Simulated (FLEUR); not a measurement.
# Collinear magnetic orders of FeAgO2 with FLEUR

Wanted: the moments of FeAgO2 and the energy of each order that was tried.

Calculated with FLEUR MaX-R8.1; PBEsol with U = 4.5 eV on Fe d; all-electron FLAPW, Dirac cores, scalar-relativistic bands.

## (1) The structure

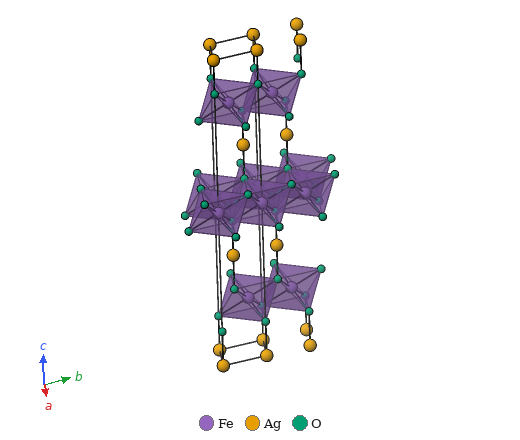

The starting structure, seen slightly off an axis (iron purple, silver orange, oxygen teal). 1×2×1 cells are drawn. This picture shows the conventional cell, with its axes. Some periodic images of atoms are drawn too.

Coordinates:

```xyz
4
Lattice="1.5195 0.8773 6.1967 -1.5195 0.8773 6.1967 0.0000 -1.7546 6.1967" Properties=species:S:1:pos:R:3 pbc="T T T"
Fe    0.0000    0.0000    9.2950
Ag    0.0000    0.0000    0.0000
O     0.0000    0.0000    2.0672
O     0.0000    0.0000   16.5228
```

## (2) Order 1, typed as ferro +

The parallel start comes first: it shows whether parallel moments hold. The U counters the self-interaction that shrinks the moments of a localised shell.

inpgen writes inp.xml from crystal.txt; cutoffs, mixing, functional, smearing and local orbitals are then set in the file. The k list default-1 (kpts.xml, not shown) is a Γ-centred 8×8×8 mesh; where the ranks do not divide the number of points, some are split in two of half the weight.

Input file inp.xml:

```
<?xml version="1.0" encoding="UTF-8" standalone="no"?>
<fleurInput fleurInputVersion="0.39">
   <comment>
      FeAgO2
   </comment>
   <calculationSetup>
      <cutoffs Kmax="4.4" Gmax="13.2" GmaxXC="13.2" numbands="0"/>
      <scfLoop itmax="130" minDistance="0.0001" maxIterBroyd="15" imix="Anderson" alpha="0.05" precondParam="0.0" spinf="2.0" sdNocoIR="T"/>
      <coreElectrons ctail="T" frcor="F" kcrel="0" coretail_lmax="0"/>
      <xcFunctional name="PBEs" relativisticCorrections="F"/>
      <magnetism jspins="2"/>
      <soc l_soc="F" theta="0.0" phi="0.0" spav="F"/>
      <expertModes spex="0" secvar="F"/>
      <geometryOptimization l_f="F" forcealpha="1.0" forcemix="BFGS" epsdisp="0.00001" epsforce="0.00001"/>
      <ldaU l_linMix="F" mixParam="0.05" spinf="1.0"/>
   </calculationSetup>
   <cell>
      <bzIntegration valenceElectrons="45.0" mode="hist" fermiSmearingEnergy="0.00293995">
         <kPointListSelection listName="default-1"/>
         <xi:include xmlns:xi="http://www.w3.org/2001/XInclude" href="kpts.xml"> </xi:include>
      </bzIntegration>
      <xi:include xmlns:xi="http://www.w3.org/2001/XInclude" href="sym.xml"> </xi:include>
      <bulkLattice scale="1.0">
         <bravaisMatrix>
            <row-1>    2.8715333326170325     1.6578805425142364    11.7100028855009892</row-1>
            <row-2>   -2.8715333326170325     1.6578805425142364    11.7100028855009892</row-2>
            <row-3>    0.0000000000000000    -3.3157610851985480    11.7100028854820923</row-3>
         </bravaisMatrix>
      </bulkLattice>
   </cell>
   <atomSpecies>
      <species name="Iron (Fe) 4.001" element="Fe" atomicNumber="26">
         <mtSphere radius="2.4" gridPoints="793" logIncrement="0.015"/>
         <atomicCutoffs lmax="10" lnonsphr="8"/>
         <electronConfig flipSpins="F">
            <coreConfig>(1s1/2) (2s1/2) (2p1/2) (2p3/2)</coreConfig>
            <valenceConfig>(3s1/2) (3p1/2) (3p3/2) (4s1/2) (3d3/2) (3d5/2)</valenceConfig>
            <stateOccupation state="(3d3/2)" spinUp="2.0" spinDown="0.4"/>
            <stateOccupation state="(3d5/2)" spinUp="3.0" spinDown="0.6"/>
         </electronConfig>
         <energyParameters s="4" p="4" d="3" f="4"/>
         <ldaU l="2" U="4.5" J="0.0" l_amf="F"/>
         <lo type="SCLO" l="0" n="3" eDeriv="0"/>
         <lo type="SCLO" l="1" n="3" eDeriv="0"/>
      </species>
      <species name="Silver (Ag)" element="Ag" atomicNumber="47">
         <mtSphere radius="2.45" gridPoints="811" logIncrement="0.016"/>
         <atomicCutoffs lmax="10" lnonsphr="8"/>
         <electronConfig flipSpins="F">
            <coreConfig>(1s1/2) (2s1/2) (2p1/2) (2p3/2) (3s1/2) (3p1/2) (3p3/2) (4s1/2) (3d3/2) (3d5/2)</coreConfig>
            <valenceConfig>(4p1/2) (4p3/2) (5s1/2) (4d3/2) (4d5/2)</valenceConfig>
            <stateOccupation state="(5s1/2)" spinUp="0.500000" spinDown="0.500000"/>
         </electronConfig>
         <energyParameters s="5" p="5" d="4" f="4"/>
         <lo type="SCLO" l="1" n="4" eDeriv="0"/>
      </species>
      <species name="Oxygen (O)" element="O" atomicNumber="8">
         <mtSphere radius="1.35" gridPoints="447" logIncrement="0.023"/>
         <atomicCutoffs lmax="6" lnonsphr="4"/>
         <electronConfig flipSpins="F">
            <coreConfig>(1s1/2)</coreConfig>
            <valenceConfig>(2s1/2) (2p1/2) (2p3/2)</valenceConfig>
            <stateOccupation state="(2p1/2)" spinUp="0.666667" spinDown="0.666667"/>
            <stateOccupation state="(2p3/2)" spinUp="1.333333" spinDown="1.333333"/>
         </electronConfig>
         <energyParameters s="2" p="2" d="3" f="4"/>
      </species>
   </atomSpecies>
   <atomGroups>
      <atomGroup species="Iron (Fe) 4.001">
         <relPos label="                   1">1.000/2.000 1.000/2.000 1.000/2.000</relPos>
         <force calculate="T" relaxXYZ="TTT"/>
      </atomGroup>
      <atomGroup species="Silver (Ag)">
         <relPos label="                   2">.0000000000 .0000000000 .0000000000</relPos>
         <force calculate="T" relaxXYZ="TTT"/>
      </atomGroup>
      <atomGroup species="Oxygen (O)">
         <relPos label="                   3">.1112000000 .1112000000 .1112000000</relPos>
         <relPos label="                   4">-.1112000000 -.1112000000 -.1112000000</relPos>
         <force calculate="T" relaxXYZ="TTT"/>
      </atomGroup>
   </atomGroups>
   <output dos="F" band="F" slice="F">
      <bandDOS minEnergy="-.5*Htr" maxEnergy="0.5*Htr" sigma="0.015" storeEVData="T"/>
      <plotting iplot="0" polar="F">
         <plot TwoD="T" vec1="  1.0  0.0  0.0" vec2="  0.0  1.0  0.0" vec3="  0.0  0.0  1.0" zero="  0.0  0.0  0.0" file="plot"/>
      </plotting>
      <moessbauerParams electricFieldGradient="F" isomerShift="F" coreHyperfine="F" valenceHyperfine="F"/>
   </output>
</fleurInput>
```

Input file crystal.txt:

```
FeAgO2
&input film=F cartesian=F /
1.51954999999  0.87731260151  6.19666666670
-1.51954999999  0.87731260151  6.19666666670
0.00000000000  -1.75462520311  6.19666666669
1.8897261246
1.0 1.0 1.0

4
26 0.50000000000  0.50000000000  0.50000000000 : 4.001
47 0.00000000000  0.00000000000  0.00000000000
8 0.11120000000  0.11120000000  0.11120000000
8 0.88880000000  0.88880000000  0.88880000000

&kpt div1=8 div2=8 div3=8 gamma=T /
```

Run with:

```sh
> OMP_NUM_THREADS=1 inpgen -f crystal.txt > inpgen.log  # inp.xml is then edited as shown
> OMP_NUM_THREADS=1 mpirun -n 4 fleur_MPI > fleur.log
```

Output:

```text
Welcome to FLEUR        (www.flapw.de)
      MaX-Release 8.1          (www.max-centre.eu)

 ========== k-point set info ==========
 Selected k-point list: default-1
 k-point list type: mesh
 0 x 0 x 0
 Number of k points: 68

 ------------Calculation Setup---------------------------
 Number of MPI-tasks      :            4
 Number of PE/node        :            4
 Number of OMP-threads    :            1
 k-points in parallel     :            4
 pe's per k-point         :            1
 No of k-point loops      :           17
 Eigenvalue solver        :       lapack
 Number of basis functions:          513
 Approximate size of matrices (H+S) per k-point:         0.004 GB
 --------------------------------------------------------
 no density matrix found ... skipping LDA+U
 Reset of history
 Iteration:     1   Distance:      29.95511198 me/bohr^3
 Iteration:     2   Distance:      23.56485047 me/bohr^3
 Iteration:     3   Distance:      19.66269196 me/bohr^3
 Iteration:     4   Distance:      16.05077292 me/bohr^3
 Iteration:     5   Distance:      11.79045705 me/bohr^3
 Iteration:     6   Distance:       9.80862172 me/bohr^3
 Iteration:     7   Distance:       5.96818437 me/bohr^3
 Iteration:     8   Distance:       2.89359227 me/bohr^3
 Iteration:     9   Distance:       2.71605582 me/bohr^3
 Iteration:    10   Distance:       1.69114180 me/bohr^3
 Iteration:    11   Distance:       1.08851728 me/bohr^3
 Iteration:    12   Distance:       0.39707095 me/bohr^3
 Iteration:    13   Distance:       0.15310312 me/bohr^3
 Iteration:    14   Distance:       0.07960102 me/bohr^3
 Iteration:    15   Distance:       0.05790975 me/bohr^3
 Iteration:    16   Distance:       0.06562198 me/bohr^3
 Iteration:    17   Distance:       0.05889244 me/bohr^3
 Iteration:    18   Distance:       0.03788566 me/bohr^3
 Iteration:    19   Distance:       0.01847102 me/bohr^3
 Iteration:    20   Distance:       0.01059502 me/bohr^3
 Iteration:    21   Distance:       0.00619676 me/bohr^3
 Iteration:    22   Distance:       0.00225159 me/bohr^3
 Iteration:    23   Distance:       0.00066119 me/bohr^3
 Iteration:    24   Distance:       0.00107950 me/bohr^3
 Iteration:    25   Distance:       0.00018036 me/bohr^3
 Iteration:    26   Distance:       0.00004667 me/bohr^3

 ********************************************************************
 Run finished successfully
 Stop message:
   all done
 ********************************************************************

--- out.xml (last complete iteration) ---
<iteration numberForCurrentRun="   26" overallNumber="   26">
         [... left out ...]
         <bandgap value="1.0271524265" units="eV"/>
         <sumValenceSingleParticleEnergies value="-26.0405875342" units="Htr"/>
         <FermiEnergy value="0.2730114974" units="Htr"/>
         <valenceDensity>
            <mtCharges spin="1">
               <mtCharge atomType="1" total="9.5427626" s="1.2003032" p="3.2651363" d="4.9891178" f="0.0614284"/>
               <mtCharge atomType="2" total="7.8493503" s="0.1793602" p="3.1081112" d="4.5293426" f="0.0229278"/>
               <mtCharge atomType="3" total="2.2608494" s="0.6765101" p="1.5805094" d="0.0033147" f="0.0004348"/>
            </mtCharges>
            <mtCharges spin="2">
               <mtCharge atomType="1" total="5.2731324" s="1.1728400" p="3.2394903" d="0.7796556" f="0.0579743"/>
               <mtCharge atomType="2" total="7.7892606" s="0.1647462" p="3.0988908" d="4.4960055" f="0.0210207"/>
               <mtCharge atomType="3" total="2.0201718" s="0.6586308" p="1.3590787" d="0.0022070" f="0.0002145"/>
            </mtCharges>
            <spinDependentCharge spin="1" total="24.9999688" interstitial="3.0861571" mtSpheres="21.9138117"/>
            <spinDependentCharge spin="2" total="20.0000312" interstitial="2.8972946" mtSpheres="17.1027366"/>
            <totalCharge value="45.0000000000"/>
         </valenceDensity>
         [... left out ...]
         <allElectronCharges>
            <spinDependentCharge spin="1" total="46.9999688" interstitial="3.0866139" mtSpheres="43.9133549"/>
            <spinDependentCharge spin="2" total="42.0000312" interstitial="2.8977510" mtSpheres="39.1022802"/>
            <totalCharge value="88.9999999874"/>
         </allElectronCharges>
         <magneticMomentsInMTSpheres units="muBohr">
            <globalMagMoment atomType="1" vec="0.00000   0.00000   4.26963"/>
            <localMagMoment atomType="1" vec="0.00000   0.00000   4.26963"/>
            <globalMagMoment atomType="2" vec="0.00000   0.00000   0.06009"/>
            <localMagMoment atomType="2" vec="0.00000   0.00000   0.06009"/>
            <globalMagMoment atomType="3" vec="0.00000   0.00000   0.24068"/>
            <localMagMoment atomType="3" vec="0.00000   0.00000   0.24068"/>
         </magneticMomentsInMTSpheres>
         <moessbauerParams unitsHFF="kG" unitsIS="e/bohr^3" unitsEFG="Htr/bohr^2">
         </moessbauerParams>
         <totalEnergy value="    -6736.3461255825" units="Htr">
            <sumOfEigenvalues value="    -3993.5299605248">
               <coreElectrons value="-3967.4893729906"/>
               <valenceElectrons value="-26.0405875342"/>
            </sumOfEigenvalues>
            <densityCoulombPotentialIntegral value="-10706.0136041772"/>
            <densityEffectivePotentialIntegral value="-10992.3812231989"/>
            <chargeDenXCDenIntegral value="-218.2369519410"/>
            <FockExchangeEnergyValence value="0.0000000000"/>
            <FockExchangeEnergyCore value="0.0000000000"/>
            <atomTypeDependentContributions atomType="1">
               <electronNucleiInteractionDifferentMTs value="1517.8952588919"/>
               <MadelungTerm value="-9.5654769921"/>
            </atomTypeDependentContributions>
            <atomTypeDependentContributions atomType="2">
               <electronNucleiInteractionDifferentMTs value="6435.1127512823"/>
               <MadelungTerm value="-19.7984622595"/>
            </atomTypeDependentContributions>
            <atomTypeDependentContributions atomType="3">
               <electronNucleiInteractionDifferentMTs value="171.0250862868"/>
               <MadelungTerm value="-10.9837352870"/>
            </atomTypeDependentContributions>
            <dftUCorrection value="-0.4271367727"/>
            <tkbTimesEntropy value="0.0000015061"/>
            <freeEnergy value="-6736.3461270886"/>
            <extrapolationTo0K value="-6736.3461263355"/>
         </totalEnergy>
         <ldaUDensityMatrix>
            <densityMatrixFor spin="1" atomType="1" uIndex="1" l="2" U="4.50000000" J="0.00000000">
               (+0.99855,+0.00000) (+0.00000,+0.00000) (+0.00000,+0.00000) (+0.00000,+0.02412) (+0.00000,+0.00000)
               (+0.00000,+0.00000) (+1.00751,+0.00000) (+0.00000,+0.00000) (+0.00000,+0.00000) (+0.00000,-0.02412)
               (+0.00000,+0.00000) (+0.00000,+0.00000) (+0.97699,+0.00000) (+0.00000,+0.00000) (+0.00000,+0.00000)
               (+0.00000,-0.02412) (+0.00000,+0.00000) (+0.00000,+0.00000) (+1.00751,+0.00000) (+0.00000,+0.00000)
               (+0.00000,+0.00000) (+0.00000,+0.02412) (+0.00000,+0.00000) (+0.00000,+0.00000) (+0.99855,+0.00000)
            </densityMatrixFor>
            <densityMatrixFor spin="2" atomType="1" uIndex="1" l="2" U="4.50000000" J="0.00000000">
               (+0.16003,+0.00000) (+0.00000,+0.00000) (+0.00000,+0.00000) (+0.00000,+0.10957) (+0.00000,+0.00000)
               (+0.00000,+0.00000) (+0.20305,+0.00000) (+0.00000,+0.00000) (+0.00000,+0.00000) (+0.00000,-0.10957)
               (+0.00000,+0.00000) (+0.00000,+0.00000) (+0.05350,+0.00000) (+0.00000,+0.00000) (+0.00000,+0.00000)
               (+0.00000,-0.10957) (+0.00000,+0.00000) (+0.00000,+0.00000) (+0.20305,+0.00000) (+0.00000,+0.00000)
               (+0.00000,+0.00000) (+0.00000,+0.10957) (+0.00000,+0.00000) (+0.00000,+0.00000) (+0.16003,+0.00000)
            </densityMatrixFor>
         </ldaUDensityMatrix>
         <ldaUDensityMatrixConvergence>
            <distance spin="1" distance="0.000000"/>
            <distance spin="2" distance="0.000002"/>
         </ldaUDensityMatrixConvergence>
         <densityConvergence units="me/bohr^3">
            <chargeDensity spin="1" distance="0.0000197996"/>
            <chargeDensity spin="2" distance="0.0000403257"/>
            <overallChargeDensity distance="0.0000431126"/>
            <spinDensity distance="0.0000466656"/>
         </densityConvergence>
      </iteration>
```

It took 1.9 min on 4 MPI ranks of Arm Neoverse V2, shared host; peak memory 0.35 GiB; 7.5 min of CPU time.

Spin moment in the muffin-tin sphere by atom:

| atom | spin moment in the muffin-tin sphere (μB) |
| --- | --- |
| Fe1 | 4.27 |
| Ag2 | 0.06 |
| O3 | 0.24 |
| O4 | 0.24 |

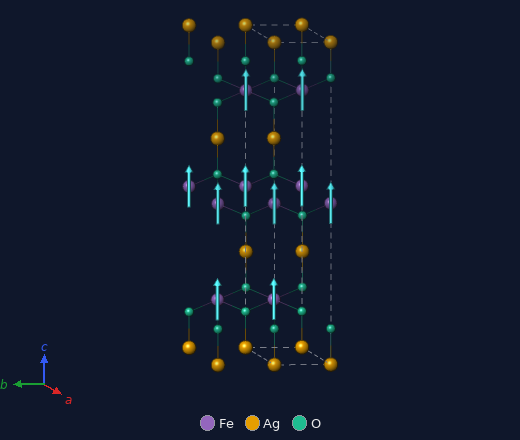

Spin moment in the muffin-tin sphere as arrows, the longest 4.27 μB. Up and down stand for the sign. Arrows give size and sign along the axis of quantisation, drawn up and down the page. 1×2×1 conventional cells are drawn. Some periodic images of atoms are drawn too.

This step gave:

| Property | Result |
| --- | --- |
| free energy | -183305.3164 eV |
| program's band gap on this mesh (in a metal only a level spacing) | 1.027 eV |
| magnetization | 5.000 μB |
| final state | ferromagnetic |

After 26 cycles the largest moment stands at 4.27 μB.

(Part 1 of 2 ends here.)

[Logs and program files are shortened in this print: banners, set-up blocks, solver, clock and traceback lines can be left out without a mark of their own.]

[Logs are printed without paths, hosts, clocks, repeated set-up lines and the standing remarks that a program may print on its own settings, such as how far it seeks lower states.]

[Hosts, paths, dates, database ids (printed as entryN), source tags and the programs' standing remarks are cut or masked in the printed files.]

[Where a cell is said to come from a database of computed structures, the database is the Materials Project.]
